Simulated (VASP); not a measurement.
**Run report: Ga11As12, single-point calculation (part 1 of 4)**

The run: single-point calculation of Ga11As12 (defect cell, 23 atoms in the cell). Method and program: Kohn-Sham DFT of a periodic cell, PBEsol, VASP PAW PBE potentials, recommended, spin-polarised (VASP 6.6.1).

The structure derives from an entry of the Crystallography Open Database.

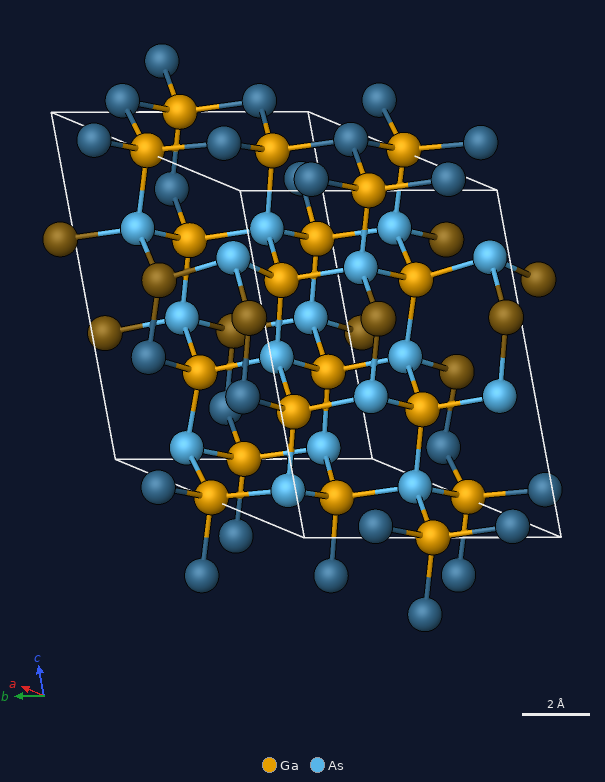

The structure as given in the input (ball-and-stick view of the reduced cell, seen at an oblique angle; neighbours outside the cell are drawn fainter). An atom can appear more than once, as a periodic image.

### INCAR
```
SYSTEM = Ga11As12
  PREC = Accurate
  ENCUT = 350
  EDIFF = 1E-5
  ISMEAR = 0
  SIGMA = 0.03
  LREAL = Auto
  LASPH = .TRUE.
  NELM = 120
  ALGO = Normal
  ISIF = 2
  LWAVE = .FALSE.
  LCHARG = .FALSE.
  ISPIN = 2
  MAGMOM = 0 0 0 0 0 0 0 0 0 0 0 0.6 -0.6 0.6 0 0 0 0 0 0.6 0 0 0
  LORBIT = 11
  NUPDOWN = 0
  GGA = PS
  NBANDS = 122
  NELECT = 204.0
  ISYM = 0
  KPAR = 4
```

### KPOINTS
```
regular mesh
0
G
  2 3 3
  0 0 0
```

### POSCAR
```
Ga11As12                                
1.0
    0.0000000000      8.4805500000      8.4805500000
    5.6537000000      0.0000000000      5.6537000000
    5.6537000000      5.6537000000      0.0000000000
  Ga              As            
    11    12
Direct
     0.0015350008553818    0.0063192626333513    0.4963510511847191
     0.0020942186566137    0.4965984614580965    0.0052735124240348
     0.0027998306066516    0.4942908335314869    0.4941134327577401
     0.3256409516240195    0.0032651604101172    0.0025942985066933
     0.3239918258234801    0.0054752023235415    0.5023467586844901
     0.3246189071665980    0.5027972359515355    0.0041294060130514
     0.3309273804761692    0.5019021059429376    0.5000765703590049
     0.6691484811419494    0.0066570936976442    0.0074247170352959
     0.6686757438463820    0.0069053687888929    0.4845011508528687
     0.6693770717604902    0.4835456077717934    0.0068210407022380
     0.6689894758862570    0.4995580830040440    0.4997008056185913
     0.0759933024301491    0.1188798221781172    0.1186172891230466
     0.0757337317183765    0.1157533208289082    0.6539048461687110
     0.0763412665477166    0.6531903731465651    0.1153456420699878
     0.0799222459758230    0.6269028014114010    0.6258815994810640
     0.4166321411086797    0.1248845805269545    0.1244346998799422
     0.4161160500943286    0.1247700158890215    0.6241799156147879
     0.4169037216891404    0.6245018262396416    0.1232827024500605
     0.4164940473516785    0.6259885361067972    0.6248346216803007
     0.7826582551094114    0.1096649887756800    0.1106226988577018
     0.7492029612124639    0.1234765869253637    0.6274516238890943
     0.7496165823018245    0.6269166568293398    0.1232632121000300
     0.7502668066164272    0.6266950756287741    0.6267064045465512
```

Launch command:
```bash
cat potpaw_PBE.64/Ga_d/POTCAR potpaw_PBE.64/As/POTCAR > POTCAR
mpirun -np 4 vasp_std > vasp.out
```

### OSZICAR
```
N       E                     dE             d eps       ncg     rms          rms(c)
DAV:   1     0.194816019065E+04    0.19482E+04   -0.67800E+04  4992   0.183E+03
DAV:   2     0.285053129883E+03   -0.16631E+04   -0.16143E+04  5352   0.528E+02
DAV:   3    -0.631105008034E+02   -0.34816E+03   -0.32446E+03  5760   0.180E+02
DAV:   4    -0.991223552352E+02   -0.36012E+02   -0.35026E+02  6064   0.555E+01
DAV:   5    -0.101039015846E+03   -0.19167E+01   -0.18963E+01  6272   0.133E+01    0.102E+01
DAV:   6    -0.994574188256E+02    0.15816E+01   -0.35773E+00  6886   0.124E+01    0.559E+00
DAV:   7    -0.991905681294E+02    0.26685E+00   -0.15982E+00  5656   0.463E+00    0.163E+00
DAV:   8    -0.991994774244E+02   -0.89093E-02   -0.32499E-01  5604   0.456E+00    0.652E-01
DAV:   9    -0.992010313552E+02   -0.15539E-02   -0.53583E-02  6200   0.206E+00    0.223E-01
DAV:  10    -0.992026256491E+02   -0.15943E-02   -0.14174E-02  5616   0.915E-01    0.134E-01
DAV:  11    -0.992029344310E+02   -0.30878E-03   -0.27379E-03  6392   0.581E-01    0.814E-02
DAV:  12    -0.992031640410E+02   -0.22961E-03   -0.98965E-04  5344   0.322E-01    0.382E-02
DAV:  13    -0.992032459440E+02   -0.81903E-04   -0.43912E-04  5488   0.223E-01    0.997E-03
DAV:  14    -0.992032649467E+02   -0.19003E-04   -0.16814E-04  4822   0.999E-02    0.763E-03
DAV:  15    -0.992032694852E+02   -0.45384E-05   -0.57312E-05  4144   0.796E-02
   1 F= -.99203269E+02 E0= -.99199186E+02  d E =-.816636E-02  mag=     0.0001
```

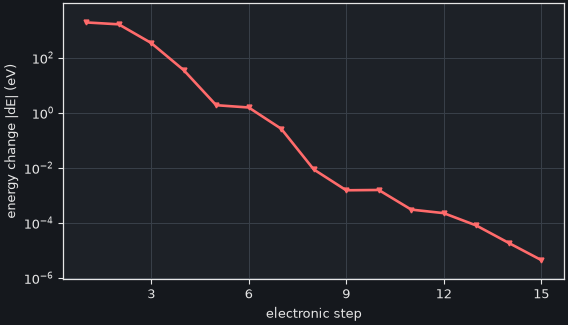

Convergence of the self-consistent field: energy change |dE| against the electronic step. It takes 15 electronic steps.

### Parts of OUTCAR
```
SYSTEM = Ga11As12
   PREC = Accurate
   ENCUT = 350
   EDIFF = 1E-5
   ISMEAR = 0
   LREAL = Auto
   LASPH = .TRUE.
   NELM = 120
   ISIF = 2
   ISPIN = 2
   LORBIT = 11
   NUPDOWN = 0
   GGA = PS
   NELECT = 204.0
   ISYM = 0

 ion  position               nearest neighbor table
   1  0.002  0.006  0.496-  21 2.47  12 2.47  15 2.48  13 2.48
   2  0.002  0.497  0.005-  22 2.47  12 2.47  14 2.48  15 2.48
   3  0.003  0.494  0.494-  23 2.47  13 2.48  15 2.48  14 2.48
   4  0.326  0.003  0.003-  12 2.45  17 2.47  18 2.47  16 2.48
   5  0.324  0.005  0.502-  13 2.44  16 2.47  17 2.48  19 2.48
   6  0.325  0.503  0.004-  14 2.44  16 2.47  19 2.48  18 2.48
   7  0.331  0.502  0.500-  15 2.46  18 2.46  17 2.46  19 2.46
   8  0.669  0.007  0.007-  16 2.48  20 2.48  22 2.48  21 2.48
   9  0.669  0.007  0.485-  20 2.46  17 2.47  23 2.48  21 2.49
  10  0.669  0.484  0.007-  20 2.46  18 2.47  23 2.48  22 2.48
  11  0.669  0.500  0.500-  23 2.46  21 2.46  22 2.46  19 2.47
  12  0.076  0.119  0.119-   4 2.45   2 2.47   1 2.47
  13  0.076  0.116  0.654-   5 2.44   1 2.48   3 2.48
  14  0.076  0.653  0.115-   6 2.44   2 2.48   3 2.48
  15  0.080  0.627  0.626-   7 2.46   2 2.48   1 2.48   3 2.48
  16  0.417  0.125  0.124-   6 2.47   5 2.47   8 2.48   4 2.48
  17  0.416  0.125  0.624-   7 2.46   4 2.47   9 2.47   5 2.48
  18  0.417  0.625  0.123-   7 2.46   4 2.47  10 2.47   6 2.48
  19  0.416  0.626  0.625-   7 2.46  11 2.47   6 2.48   5 2.48
  20  0.783  0.110  0.111-  10 2.46   9 2.46   8 2.48
  21  0.749  0.123  0.627-  11 2.46   1 2.47   8 2.48   9 2.49
  22  0.750  0.627  0.123-  11 2.46   2 2.47   8 2.48  10 2.48
  23  0.750  0.627  0.627-  11 2.46   3 2.47  10 2.48   9 2.48

IMPORTANT INFORMATION: All symmetrisations will be switched off!
NOSYMM: (Re-)initialisation of all symmetry stuff for point group C_1.

----------------------------------------------------------------------------------------

                                     Primitive cell

  volume of cell :     542.1501

  direct lattice vectors                    reciprocal lattice vectors
     0.000000000  8.480550000  8.480550000    -0.058958440  0.058958440  0.058958440
     5.653700000  0.000000000  5.653700000     0.088437660 -0.088437660  0.088437660
     5.653700000  5.653700000  0.000000000     0.088437660  0.088437660 -0.088437660

  length of vectors
    11.993308826  7.995539218  7.995539218     0.102119014  0.153178521  0.153178521

  position of ions in fractional coordinates (direct lattice)
     0.001535001  0.006319263  0.496351051
     0.002094219  0.496598461  0.005273512
     0.002799831  0.494290834  0.494113433
     0.325640952  0.003265160  0.002594299
     0.323991826  0.005475202  0.502346759
     0.324618907  0.502797236  0.004129406
     0.330927380  0.501902106  0.500076570
     0.669148481  0.006657094  0.007424717
     0.668675744  0.006905369  0.484501151
     0.669377072  0.483545608  0.006821041
     0.668989476  0.499558083  0.499700806
     0.075993302  0.118879822  0.118617289
     0.075733732  0.115753321  0.653904846
     0.076341267  0.653190373  0.115345642
     0.079922246  0.626902801  0.625881599
     0.416632141  0.124884581  0.124434700
     0.416116050  0.124770016  0.624179916
     0.416903722  0.624501826  0.123282702
     0.416494047  0.625988536  0.624834622
     0.782658255  0.109664989  0.110622699
     0.749202961  0.123476587  0.627451624
     0.749616582  0.626916657  0.123263212
     0.750266807  0.626695076  0.626706405

  ion indices of the primitive-cell ions
   primitive index   ion index
                 1           1
                 2           2
                 3           3
                 4           4
                 5           5
                 6           6
                 7           7
                 8           8
                 9           9
                10          10
                11          11
                12          12
                13          13
                14          14
                15          15
                16          16
                17          17
                18          18
                19          19
                20          20
                21          21
                22          22
                23          23

----------------------------------------------------------------------------------------

 KPOINTS: regular mesh

Automatic generation of k-mesh.
 Grid dimensions read from file:
 generate k-points for:    2    3    3

 Generating k-lattice:

  Cartesian coordinates                     Fractional coordinates (reciprocal lattice)
    -0.029479220  0.029479220  0.029479220     0.500000000  0.000000000  0.000000000
     0.029479220 -0.029479220  0.029479220     0.000000000  0.333333333  0.000000000
     0.029479220  0.029479220 -0.029479220     0.000000000  0.000000000  0.333333333

  Length of vectors
     0.051059507  0.051059507  0.051059507

  Shift w.r.t. Gamma in fractional coordinates (k-lattice)
     0.000000000  0.000000000  0.000000000

 WARNING: IBZKPT: internal override: KBLOWUP is changed to .FALSE.
      ... skipping the blow-up phase ...

 Subroutine IBZKPT returns following result:
 ===========================================

 Found     10 irreducible k-points:

 Following reciprocal coordinates:
            Coordinates               Weight
  0.000000  0.000000  0.000000      1.000000
  0.500000  0.000000  0.000000      1.000000
  0.000000  0.333333  0.000000      2.000000
  0.500000  0.333333  0.000000      2.000000
  0.000000  0.000000  0.333333      2.000000
  0.500000  0.000000  0.333333      2.000000
  0.000000  0.333333  0.333333      2.000000
  0.500000  0.333333  0.333333      2.000000
  0.000000 -0.333333  0.333333      2.000000
  0.500000 -0.333333  0.333333      2.000000
   k-points           NKPTS =     10   k-points in BZ     NKDIM =     10   number of bands    NBANDS=    122
   number of dos      NEDOS =    301   number of ions     NIONS =     23
   total plane-waves  NPLWV = 200000
   dimension x,y,z NGX =    80 NGY =   50 NGZ =   50
   dimension x,y,z NGXF=   160 NGYF=  100 NGZF=  100
   ions per type =              11  12
   NGX,Y,Z   is equivalent  to a cutoff of  11.09, 10.40, 10.40 a.u.
   NGXF,Y,Z  is equivalent  to a cutoff of  22.18, 20.79, 20.79 a.u.
 SYSTEM =  Ga11As12
   PREC   = accura    normal or accurate (medium, high low for compatibility)
   ISTART =      0    job   : 0-new  1-cont  2-samecut
   ICHARG =      2    charge: 1-file 2-atom 10-const
   ISPIN  =      2    spin polarized calculation?
   LNONCOLLINEAR =      F non collinear calculations
   LSORBIT =      F    spin-orbit coupling
   LASPH  =      T    aspherical Exc in radial PAW
   ENCUT  =  350.0 eV  25.72 Ry    5.07 a.u.  18.29 12.20 12.20*2*pi/ulx,y,z
   NELM   =    120;   NELMIN=  2; NELMDL= -5     # of ELM steps
   EDIFF  = 0.1E-04   stopping-criterion for ELM
   LREAL  =      T    real-space projection
   EDIFFG = 0.1E-03   stopping-criterion for IOM
   NSW    =      0    number of steps for IOM
   IBRION =     -1    ionic relax: 0-MD 1-quasi-New 2-CG
   NFREE  =      0    steps in history (QN), initial steepest desc. (CG)
   ISIF   =      2    stress and relaxation
   ISYM   =      0    0-nonsym 1-usesym 2-fastsym
   POTIM  = 0.5000    time-step for ionic-motion
   TEBEG  =    0.0;   TEEND  =   0.0 temperature during run
   PSTRESS=    0.0 pullay stress
   NELECT =     204.0000    total number of electrons
   NUPDOWN=       0.0000    fix difference up-down
   EMIN   =  10.00;   EMAX   =-10.00  energy-range for DOS
   EFERMI =   0.00;   METHOD = LEGACY
   ISMEAR =     0;   SIGMA  =   0.03  broadening in eV -4-tet -1-fermi 0-gaus
   EFERMI_NEDOS =   21; number of points for ismear=-14 and -15
   IALGO  =     38    algorithm
   IMIX   =      4    mixing-type and parameters
     AMIX     =   0.40;   BMIX     =  1.00
     AMIX_MAG =   1.60;   BMIX_MAG =  1.00
  volume/ion in A,a.u.               =      23.57       159.07
  Fermi-wavevector in a.u.,A,eV,Ry     =   1.181894  2.233455 19.005603  1.396872
  Thomas-Fermi vector in A             =   2.318158
   LORBIT       =     11    0 simple, 1 ext, 2 COOP (PROOUT), +10 PAW based schemes
   GGA     = PS    functional components
   LHFCALC =     F    Hartree Fock is set to
   AEXX    =    0.0000 exact exchange contribution
   IVDW    =     0    specifies the selected vdW correction
   LEPSILON=     F    determine dielectric tensor
   LRPA    =     F    only Hartree local field effects (RPA)
 spin polarized calculation
 Gauss-broadening in eV      SIGMA  =   0.03
  energy-cutoff  :      350.00
  volume of cell :      542.15
 maximum number of plane-waves:      8106
 NGX is ok and might be reduce to    80
   NGX = 37   NGY = 25   NGZ = 25

 number of electron     204.0000014 magnetization      -0.0039771

 number of electron     204.0000014 magnetization       0.0003203

 Free energy of the ion-electron system (eV)
  ---------------------------------------------------
  ext. energy  EPLUGINS =         0.00000000
  ---------------------------------------------------
  free energy    TOTEN  =       -99.20326949 eV

  energy without entropy =      -99.19510312  energy(sigma->0) =      -99.19918630

 E-fermi :   3.4334     XC(G=0):  -9.6469     alpha+bet : -9.3479

 val. band max:        3.4294841596   @ k =   0.0000   0.0000   0.3333
 cond. band min:       3.4525568165   @ k =   0.5000   0.3333   0.0000
 fundamental gap:      0.0230726569
 Fermi energy:         3.4333879646

 spin component 1

 k-point     1 :       0.0000    0.0000    0.0000
  band No.  band energies     occupation
      1     -11.4412      1.00000
      2     -11.4394      1.00000
      3     -11.4322      1.00000
      4     -11.4035      1.00000
      5     -11.3944      1.00000
      6     -11.3933      1.00000
      7     -11.3826      1.00000
      8     -11.3660      1.00000
      9     -11.3568      1.00000
     10     -11.3514      1.00000
     11     -11.3434      1.00000
     12     -11.3376      1.00000
     13     -11.3238      1.00000
     14     -11.3171      1.00000
     15     -11.3162      1.00000
     16     -11.3091      1.00000
     17     -11.3060      1.00000
     18     -11.3037      1.00000
     19     -11.3016      1.00000
     20     -11.2934      1.00000
     21     -11.2914      1.00000
     22     -11.2910      1.00000
     23     -11.2803      1.00000
     24     -11.2789      1.00000
     25     -11.2785      1.00000
     26     -11.2781      1.00000
     27     -11.2736      1.00000
     28     -11.2711      1.00000
     29     -11.2668      1.00000
     30     -11.2667      1.00000
     31     -11.2624      1.00000
     32     -11.2583      1.00000
     33     -11.2577      1.00000
     34     -11.2558      1.00000
     35     -11.2522      1.00000
     36     -11.2496      1.00000
     37     -11.2489      1.00000
     38     -11.2480      1.00000
     39     -11.2456      1.00000
     40     -11.2437      1.00000
     41     -11.2298      1.00000
     42     -11.2269      1.00000
     43     -11.2258      1.00000
     44     -11.2169      1.00000
     45     -11.2161      1.00000
     46     -11.2152      1.00000
     47     -11.2045      1.00000
     48     -11.2041      1.00000
     49     -11.2031      1.00000
     50     -11.2023      1.00000
     51     -11.1966      1.00000
     52     -11.1962      1.00000
     53     -11.1910      1.00000
     54     -11.1898      1.00000
     55     -11.1883      1.00000
     56      -9.1247      1.00000
     57      -8.0867      1.00000
     58      -7.8772      1.00000
     59      -7.4350      1.00000
     60      -7.4036      1.00000
     61      -7.3241      1.00000
     62      -7.1700      1.00000
     63      -7.0082      1.00000
     64      -6.8700      1.00000
     65      -6.8243      1.00000
     66      -6.7584      1.00000
     67      -6.5880      1.00000
     68      -3.2634      1.00000
     69      -3.1040      1.00000
     70      -3.0976      1.00000
     71      -2.9343      1.00000
     72      -2.8918      1.00000
     73      -2.8779      1.00000
     74      -2.8336      1.00000
     75      -2.8036      1.00000
     76      -2.0318      1.00000
     77      -1.8976      1.00000
     78      -0.3326      1.00000
     79       0.1477      1.00000
     80       0.1952      1.00000
     81       0.3324      1.00000
     82       0.4871      1.00000
     83       0.8263      1.00000
     84       0.9246      1.00000
     85       0.9595      1.00000
     86       1.1448      1.00000
     87       1.1820      1.00000
     88       1.2727      1.00000
     89       1.2956      1.00000
     90       1.5319      1.00000
     91       1.8866      1.00000
     92       2.1385      1.00000
     93       2.3844      1.00000
     94       2.4947      1.00000
     95       2.5378      1.00000
     96       2.6284      1.00000
     97       2.6601      1.00000
     98       2.6949      1.00000
     99       3.0292      1.00000
    100       3.0614      1.00000
    101       3.6582      0.00000
    102       3.7525      0.00000
    103       3.7993      0.00000
    104       4.1025      0.00000
    105       4.4682      0.00000
    106       4.5452      0.00000
    107       4.7008      0.00000
```

The PBEsol single point behind this (23 atoms in its input) took 11 min of wall time on 4 MPI ranks of Intel Xeon Platinum 8259CL (Skylake/Cascade Lake). The host was shared with other jobs.
